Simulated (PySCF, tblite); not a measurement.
**C7H4FNO: geometry, infrared bands and NMR shifts**

What infrared bands and NMR shifts should C7H4FNO (`O=C=Nc1ccc(F)cc1`) show?

Computed with tblite 0.8.0 and PySCF 2.14.0, with density-fitted response routines of our own, on a single molecule in the gas phase. Atoms are numbered from 0 throughout.

**Measured values to compare with.**

G. Saielli, R. Bini, A. Bagno, Computational 19F NMR. 2. Organic compounds, RSC Adv. 2014, ESI (exp. from Berger-Braun-Kalinowski 1994 and Everett 1995) reports: ¹⁹F shift of F7 against CFCl3 (phase not stated) -116.4 ppm.

The results are compared with them further down.

## (1) The molecule as given

14 atoms, charge 0, multiplicity 1; geometry from: force field or distance geometry start.

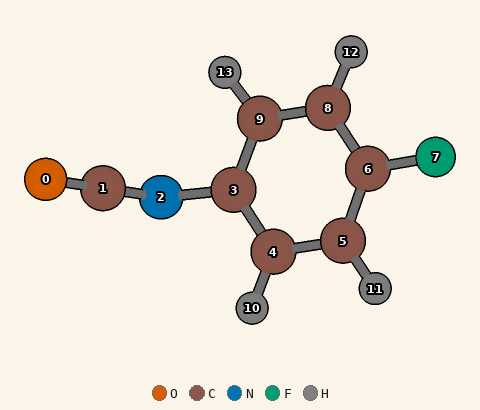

As it starts; oxygen orange, carbon brown, nitrogen blue, fluorine teal, hydrogen grey, atoms numbered; sticks join atoms by distance.

## (2) Geometry optimisation with GFN2-xTB

What the job is given:

```
{"job": {"kind": "relax", "xc": "GFN2-xTB", "basis": "xTB"}, "charge": 0, "multiplicity": 1}
O      3.881600     0.204100    -1.048800
C      3.008700    -0.110500    -0.198200
N      2.126700    -0.433200     0.689900
C      0.720500    -0.243400     0.364700
C     -0.062200    -1.301800    -0.069600
C     -1.411800    -1.051300    -0.363200
C     -1.881700     0.234900    -0.179000
F     -3.191400     0.494100    -0.444800
C     -1.092700     1.271500     0.275400
C      0.226800     1.026800     0.558400
H      0.337700    -2.310500    -0.217500
H     -2.045100    -1.868200    -0.715400
H     -1.531000     2.273500     0.413500
H      0.913200     1.813400     0.912200
```

Launch:

```
> OMP_NUM_THREADS=1 python probes_run.py task.json out
```

The driver reads the jobs from task.json and runs them one after another.

Log:

```text
step      E/eV     max force
  0    -781.31416    8.164
  1    -782.07598    6.329
  2    -781.81208   12.749
  3    -782.21428    2.046
  4    -782.25824    1.320
  5    -782.28032    0.654
  6    -782.31214    1.190
  7    -782.32657    1.144
  8    -782.34828    0.599
  9    -782.36469    0.463
 10    -782.38475    0.582
 11    -782.39864    0.619
 12    -782.40856    0.393
 13    -782.41862    0.284
 14    -782.43077    0.381
 15    -782.44282    0.415
 16    -782.45143    0.481
 17    -782.45844    0.277
 18    -782.46618    0.463
 19    -782.47563    0.294
 20    -782.48313    0.275
 21    -782.48800    0.294
 22    -782.49192    0.220
 23    -782.49847    0.184
 24    -782.50366    0.191
 25    -782.50868    0.166
 26    -782.51292    0.203
 27    -782.51837    0.210
 28    -782.52465    0.423
 29    -782.53212    0.303
 30    -782.53831    0.219
 31    -782.54293    0.300
 32    -782.54657    0.425
 33    -782.55087    0.337
 34    -782.55614    0.418
 35    -782.55887    0.349
 36    -782.56148    0.192
 37    -782.56422    0.126
 38    -782.56560    0.115
 39    -782.56672    0.079
 40    -782.56715    0.090
 41    -782.56763    0.122
 42    -782.56822    0.102
 43    -782.56902    0.081
 44    -782.57005    0.117
 45    -782.57126    0.196
 46    -782.57278    0.290
 47    -782.57443    0.353
 48    -782.57724    0.339
 49    -782.58019    0.243
 50    -782.58406    0.181
 51    -782.58575    0.562
 52    -782.58874    0.360
 53    -782.59074    0.132
 54    -782.59302    0.169
 55    -782.59413    0.142
 56    -782.59573    0.100
 57    -782.59693    0.052
 58    -782.59733    0.072
 59    -782.59771    0.076
 60    -782.59792    0.078
 61    -782.59817    0.070
 62    -782.59840    0.026
 63    -782.59846    0.016
 64    -782.59848    0.009
```

Step by step: (not every step is listed) (the energy doesn't fall at every step)

```
step  energy from step 0 (eV)  largest force (eV/Å)
   0                   0.0000                8.1640
   1                  -0.7618                6.3294
   2                  -0.4979               12.7487
   3                  -0.9001                2.0459
   4                  -0.9441                1.3196
   5                  -0.9662                0.6541
   6                  -0.9980                1.1898
   7                  -1.0124                1.1443
   8                  -1.0341                0.5994
  13                  -1.1045                0.2838
  18                  -1.1520                0.4628
  23                  -1.1843                0.1840
  28                  -1.2105                0.4227
  33                  -1.2367                0.3373
  38                  -1.2514                0.1147
  43                  -1.2549                0.0813
  48                  -1.2631                0.3387
  53                  -1.2766                0.1325
  58                  -1.2832                0.0717
  59                  -1.2835                0.0760
  60                  -1.2838                0.0779
  61                  -1.2840                0.0696
  62                  -1.2842                0.0257
  63                  -1.2843                0.0157
  64                  -1.2843                0.0089
```

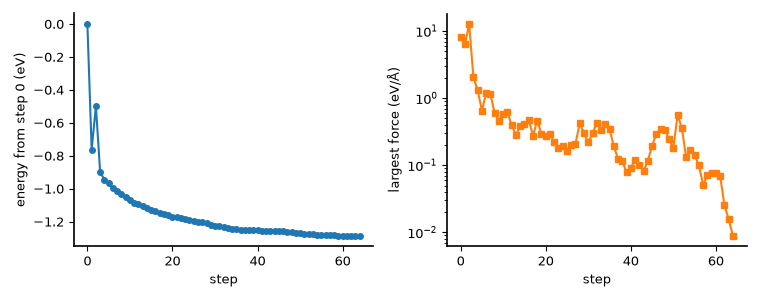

Energy and force, step by step.

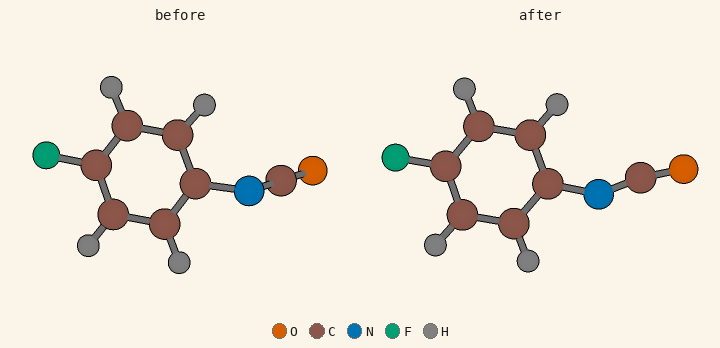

Before and after, at one scale.

Close pairs (by a distance rule), those that changed most:

```
  bond  before (Å)  after (Å)  change (Å)
 O0–C1       1.259      1.157      -0.102
 C1–N2       1.293      1.192      -0.101
 N2–C3       1.456      1.372      -0.083
C8–H12       1.102      1.078      -0.024
C9–H13       1.102      1.080      -0.023
 C4–C5       1.404      1.381      -0.023
 C3–C9       1.376      1.395      +0.018
C4–H10       1.095      1.078      -0.017
```

The final coordinates are the input of the step that follows.

## (3) Vibrational analysis with GFN2-xTB

What the job is given:

```
{"job": {"kind": "ir", "xc": "GFN2-xTB", "basis": "xTB"}, "charge": 0, "multiplicity": 1}
O      4.316121     0.204179     0.038823
C      3.185696    -0.036243    -0.009661
N      2.084718    -0.482110    -0.105141
C      0.737686    -0.226212    -0.049636
C     -0.139595    -1.276249    -0.307728
C     -1.503627    -1.063850    -0.262894
C     -1.973636     0.201541     0.041563
F     -3.304235     0.412319     0.087890
C     -1.117683     1.257723     0.302122
C      0.245857     1.042435     0.255843
H      0.256430    -2.251120    -0.542868
H     -2.200932    -1.862091    -0.461032
H     -1.522250     2.229570     0.536230
H      0.934773     1.849634     0.454323
```

Log:

```text
mode    cm-1     km/mol
  1      59.3      0.97
  2      87.7      1.69
  3     161.9      4.42
  4     330.2      6.64
  5     362.7      0.02
  6     371.9      1.84
  7     381.7      0.00
  8     426.3      7.49
  9     457.8     38.61
 10     492.2     11.18
 11     527.3     33.98
 12     610.7      2.55
 13     659.6      0.63
 14     691.7     39.73
 15     814.2     62.92
 16     850.2      7.87
 17     862.8      0.17
 18     903.3      0.21
 19     916.8      0.03
 20    1009.3     19.93
 21    1112.6      3.14
 22    1151.0    127.15
 23    1160.9      0.13
 24    1240.0     64.25
 25    1247.6      0.84
 26    1318.5      0.52
 27    1411.8      7.30
 28    1456.6    166.56
 29    1564.6     33.27
 30    1577.3      2.59
 31    1598.9      0.77
 32    2499.5   2171.48
 33    3093.6     12.63
 34    3107.8      5.95
 35    3113.1     10.91
 36    3117.6      7.45
```

Which atoms move in the most intense modes:

```
cm⁻¹  km/mol                                   atoms
 458    38.6                        C1 57 %, O0 13 %
 527    34.0               C1 51 %, N2 16 %, O0 11 %
 692    39.7      F7 21 %, N2 19 %, C8 15 %, C9 12 %
 814    62.9  H13 18 %, H12 17 %, H10 15 %, H11 15 %
1151   127.2                       C3 33 %, H11 17 %
1240    64.2               C6 37 %, C3 12 %, F7 10 %
1457   166.6               C6 17 %, C4 13 %, C9 12 %
2500  2171.5               C1 69 %, N2 18 %, O0 13 %
```

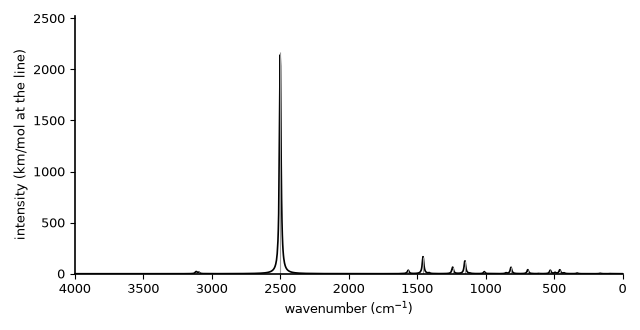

The infrared spectrum from these modes, unscaled. Lines are broadened to a width of 14 cm⁻¹ (Lorentzian).

## (4) Shielding tensors: PBE0/pcSseg-1

Same as in step 3 but for these lines:

```diff
@@ -1,2 +1,2 @@
-{"job": {"kind": "ir", "xc": "GFN2-xTB", "basis": "xTB"}, "charge": 0, "multiplicity": 1}
+{"job": {"kind": "nmr", "xc": "PBE0", "basis": "pcSseg-1"}, "charge": 0, "multiplicity": 1}
 O      4.316121     0.204179     0.038823
```

Level: GIAO PBE0/pcSseg-1 NMR shielding, non-relativistic, gas phase.

Log:

```text
coarse grid: 13320 points
cycle   1  E = -498.1732130772  dE =  2.176e+00  |g| = 8.006e-01  |ddm| = 3.886e+00
cycle   2  E = -497.8668313682  dE =  3.064e-01  |g| = 1.532e+00  |ddm| = 1.461e+00
cycle   3  E = -498.2716705647  dE = -4.048e-01  |g| = 3.195e-01  |ddm| = 1.021e+00
cycle   4  E = -498.2916102227  dE = -1.994e-02  |g| = 9.090e-02  |ddm| = 2.617e-01
cycle   5  E = -498.2930935852  dE = -1.483e-03  |g| = 3.387e-02  |ddm| = 8.088e-02
cycle   6  E = -498.2933417914  dE = -2.482e-04  |g| = 8.187e-03  |ddm| = 3.313e-02
cycle   7  E = -498.2933578896  dE = -1.610e-05  |g| = 2.522e-03  |ddm| = 1.027e-02
cycle   8  E = -498.2933593773  dE = -1.488e-06  |g| = 7.264e-04  |ddm| = 2.666e-03
final grid: 133752 points
cycle   9  E = -498.3679402867  dE = -1.887e-05  |g| = 1.225e-02  |ddm| = 4.183e-02
cycle  10  E = -498.3678452193  dE =  9.507e-05  |g| = 2.531e-02  |ddm| = 2.443e-02
cycle  11  E = -498.3679680909  dE = -1.229e-04  |g| = 3.441e-03  |ddm| = 1.690e-02
cycle  12  E = -498.3679706277  dE = -2.537e-06  |g| = 5.744e-04  |ddm| = 2.838e-03
cycle  13  E = -498.3679706825  dE = -5.478e-08  |g| = 1.759e-04  |ddm| = 5.823e-04
cycle  14  E = -498.3679706891  dE = -6.588e-09  |g| = 6.144e-05  |ddm| = 1.966e-04
cycle  15  E = -498.3679706900  dE = -8.562e-10  |g| = 1.845e-05  |ddm| = 6.628e-05
converged SCF energy = -498.3679706900

GIAO shielding tensors (ppm)
atom      isotropic    diamagn.    paramagn.     s11        s22        s33       span
  0 O      171.197     399.760    -228.562     71.188    132.689    309.716    238.528
  1 C       59.943     261.531    -201.588    -47.452    -27.238    254.519    301.971
  2 N      204.378     331.823    -127.445    126.692    151.701    334.742    208.050
  3 C       53.195     254.395    -201.200    -48.358     65.072    142.869    191.227
  4 C       55.071     251.150    -196.079    -38.890     39.655    164.446    203.336
  5 C       64.131     255.795    -191.664    -22.389     46.467    168.314    190.703
  6 C       17.194     253.406    -236.212    -65.941     31.687     85.836    151.777
  7 F      289.611     476.537    -186.926    209.008    298.837    360.988    151.980
  8 C       64.171     255.875    -191.704    -21.566     46.554    167.524    189.091
  9 C       52.737     253.516    -200.779    -40.787     41.178    157.821    198.608
 10 H       24.337      30.118      -5.781     20.613     24.079     28.319      7.706
 11 H       24.383      29.069      -4.686     20.978     25.044     27.127      6.149
 12 H       24.385      29.498      -5.112     20.978     24.999     27.179      6.202
 13 H       24.372      32.078      -7.706     20.700     23.780     28.636      7.936
```

Wall time 41 s (1 thread, shared host).

Shifts follow as δ = σ(reference) − σ, with reference shieldings (ppm) from runs at the same level and on the same kind of geometry: ¹H TMS 31.72, ¹³C TMS 186.9, ¹⁹F CFCl3 170.9, ¹⁵N NH3 267.7, ¹⁷O H2O 336.1. The references are single molecules in the gas phase, so shifts against H2O, NH3, PH3, H3PO4 or CFCl3 are not on the usual liquid scales and can be off by tens of ppm. Atoms listed in one row are averaged.

```
   atoms                         environment  σ (ppm)  δ (ppm)  δ scaled to CDCl3  measured
      C6    aromatic carbon bearing fluorine     17.2    169.7              163.7         –
      C3    aromatic carbon bearing nitrogen     53.2    133.7              128.6         –
  C4, C9                         aromatic CH     53.9    133.0              127.9         –
      C1  central carbon of a heterocumulene     59.9    127.0              122.0         –
  C5, C8                         aromatic CH     64.2    122.8              117.9         –
H10, H13          hydrogen on an aromatic CH    24.35     7.36               7.05         –
H11, H12          hydrogen on an aromatic CH    24.38     7.33               7.02         –
      O0                     carbonyl oxygen    171.2    164.9                  –         –
      N2             heterocumulene nitrogen    204.4     63.4                  –         –
      F7                       aryl fluorine    289.6   -118.7                  –    -116.4
```

The scaled column applies a straight-line fit of computed shieldings to shifts measured in CDCl3, and one for carbons that bear F (root-mean-square error 0.16 ppm for H, 1.9 ppm for C).

Sources of the measured values: G. Saielli, R. Bini, A. Bagno, Computational 19F NMR. 2. Organic compounds, RSC Adv. 2014, ESI (exp. from Berger-Braun-Kalinowski 1994 and Everett 1995), against CFCl3.

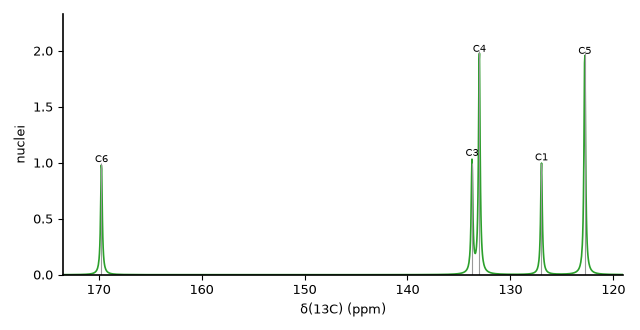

¹³C lines at the computed shifts, without couplings. Lines are broadened to a width of 0.19 ppm (Lorentzian).

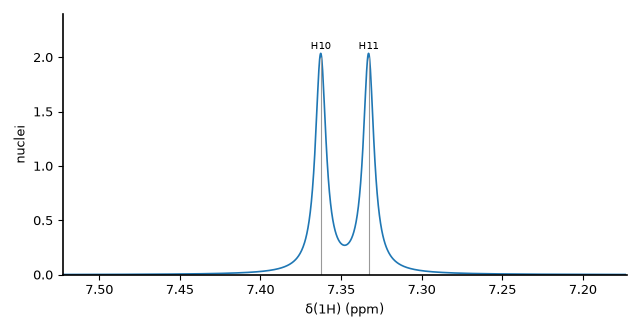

¹H lines at the computed shifts, without couplings. Lines are broadened to a width of 0.01 ppm (Lorentzian).

Charges from the same density, by scheme (e):

```
 atoms  Mulliken    IAO  Hirshfeld  ESP fit
    O0     -0.33  -0.36      -0.19    -0.40
    C1      0.61   0.52       0.25     0.69
    N2     -0.58  -0.29      -0.13    -0.52
    C3      0.14   0.10       0.05     0.35
C4, C9     -0.03  -0.16      -0.05    -0.24
C5, C8     -0.13  -0.18      -0.06    -0.28
    C6      0.33   0.29       0.09     0.34
    F7     -0.28  -0.27      -0.09    -0.20
```

ESP fit charges:

O0 -0.40; C1 0.69; N2 -0.52; C3 0.35; C4 -0.23; C5 -0.28; C6 0.34; F7 -0.20; C8 -0.28; C9 -0.25; H10 0.19; H11 0.20; H12 0.20; H13 0.19

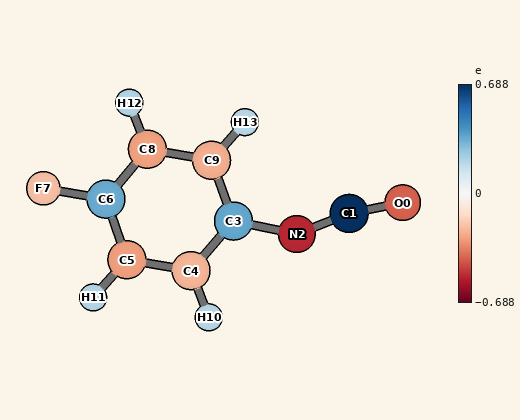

ESP fit charges, as colours on the atoms.

Mayer bond orders: O0–C1 2.05, C1–N2 1.94, N2–C3 0.97, C3–C4 1.39, C4–C5 1.43, C5–C6 1.42, C6–F7 0.89, C6–C8 1.42, C8–C9 1.43, C9–C3 1.38.

Ring of atoms C3, C4, C5, C6, C8, C9: NICS(0) -10.5, NICS(1) -11.0, NICS(1)zz -26.3 ppm (means of both faces).

The fields below are evaluated on a grid from the run's orbitals.

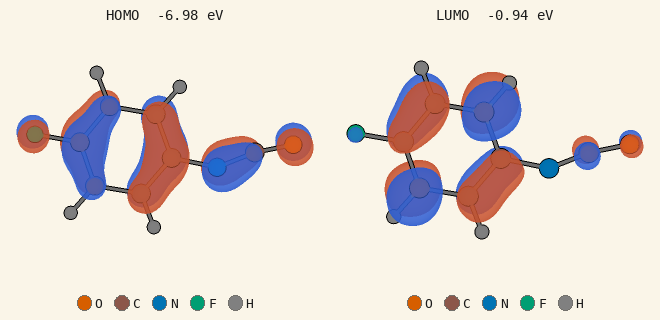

Frontier orbitals at PBE0/pcSseg-1; each surface holds 70 % of the orbital's density, blue and red mark the sign.

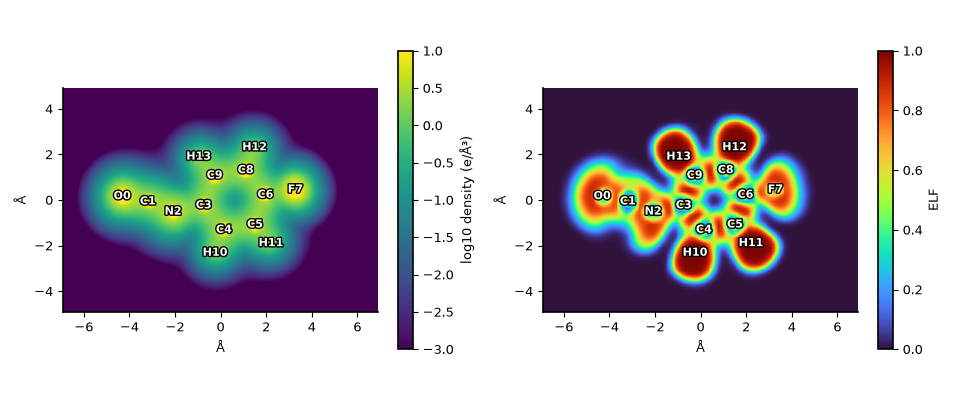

Density (left) and ELF (right) in a plane through or near 14 of the atoms.

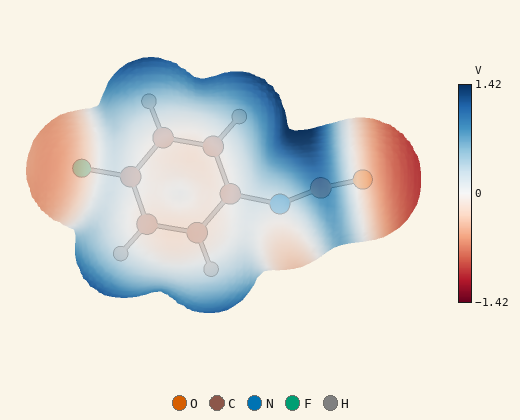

Electrostatic potential on the surface of density 0.002 e/bohr³; red is low, blue high. It runs, from the 1st to the 99th percentile, from -1.00 V near O0 to 1.42 V near H13.

## (5) Summary of results

| quantity | value |
| --- | --- |
| strongest single infrared mode (GFN2-xTB) | 2500 cm⁻¹, 2171 km/mol |
| zero-point energy (GFN2-xTB) | 58.3 kcal/mol |
| ¹³C shifts against TMS (PBE0/pcSseg-1, means over atoms taken as alike) | 169.7, 133.7, 133.0, 127.0, 122.8 ppm |
| ¹H shifts against TMS (PBE0/pcSseg-1, means over atoms taken as alike) | 7.36, 7.33 ppm |
| ¹⁷O shifts against H2O (PBE0/pcSseg-1) | 164.9 ppm |
| ¹⁵N shifts against NH3 (PBE0/pcSseg-1) | 63.4 ppm |
| ¹⁹F shifts against CFCl3 (PBE0/pcSseg-1) | -118.7 ppm |
| measured, and computed on the same scale | F7 δ -116.4, -118.7 ppm |
| surface potential, 1st and 99th percentile | -1.00 V and 1.42 V |

Over 64 steps the energy fell by 1.284 eV; of the close pairs, O0–C1 changed most, 1.259 to 1.157 Å. No mode is imaginary among the 36: a minimum at this level. The strongest single mode, at 2500 cm⁻¹, moves mainly C1. GFN2-xTB is a fitted tight-binding method: band positions and strengths are rough. Its intensities can rank the bands wrongly. At PBE0/pcSseg-1: The largest span, 302 ppm, is at C1, where the paramagnetic term is -202 ppm. The one measured ¹⁹F shift is missed by -2.3 ppm (computed less measured, unscaled). Vibration, temperature and solvent are missing from the calculation, and it holds one conformer, so part of the miss against the measured shifts is not the functional's. NICS(1)zz of -26 ppm above the planar ring from C3 marks a diatropic (aromatic) ring current. At PBE0/pcSseg-1, counted by nearest atom on the grid, the HOMO lies on C3, C6 about 18 % each; N2 13 %, the LUMO on C5, C9 about 22 % each; C8 11 %.
